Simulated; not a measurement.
# Phonon dispersion of LuBi

LuBi, cubic, space group Fm3̄m (No. 225), with a = 6.131 Å. The phonons were computed with PBEsol from force constants that density-functional perturbation theory gave on 4 × 4 × 4 wavevectors. The density of states beside it is slightly smoothed.

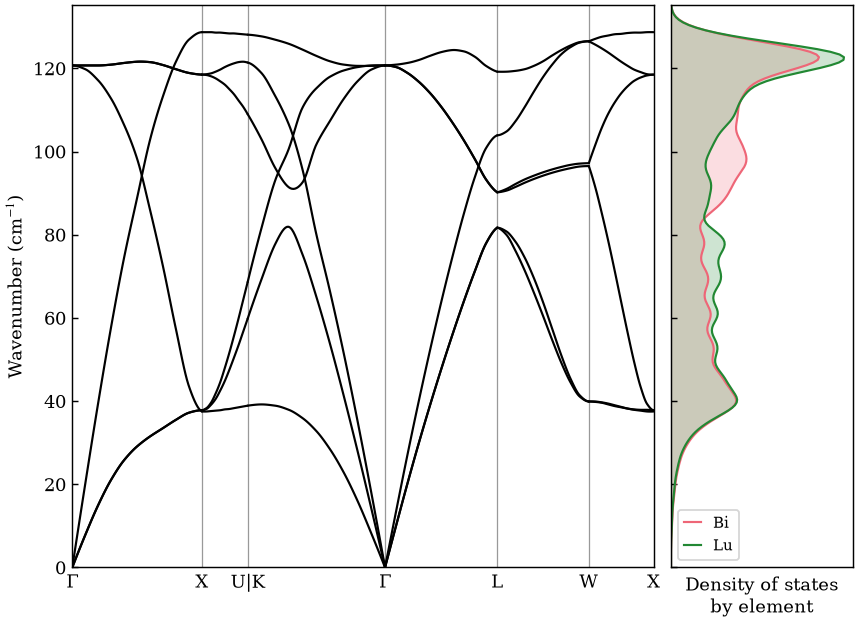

Six branches are drawn, three for each of the two atoms of the primitive cell. The density of states peaks near 123 cm⁻¹; half of all modes lie below 94.0 cm⁻¹. The slopes of the acoustic branches next to Γ give speeds of sound towards X of 1.4 km/s for the two transverse waves and 3.7 km/s for the longitudinal one. Along Γ–L, for example, the two lowest branches coincide: they are the transverse acoustic pair, which reaches 81.7 cm⁻¹ at L. At 300 K the thermal energy kT corresponds to 209 cm⁻¹; the harmonic heat capacity then reaches 98 % of the classical 3R per mole of atoms. The zero-point energy comes to 16.3 meV per atom.

Whether LuBi takes this structure at room conditions isn't tested here.

Run time: 3.4 min on 16 threads of Arm Neoverse V2, shared host (DFPT phonons, PBEsol, LuBi, 2 atoms, k-mesh 8×8×8, cutoff 1251.7 eV, q-mesh 4×4×4).
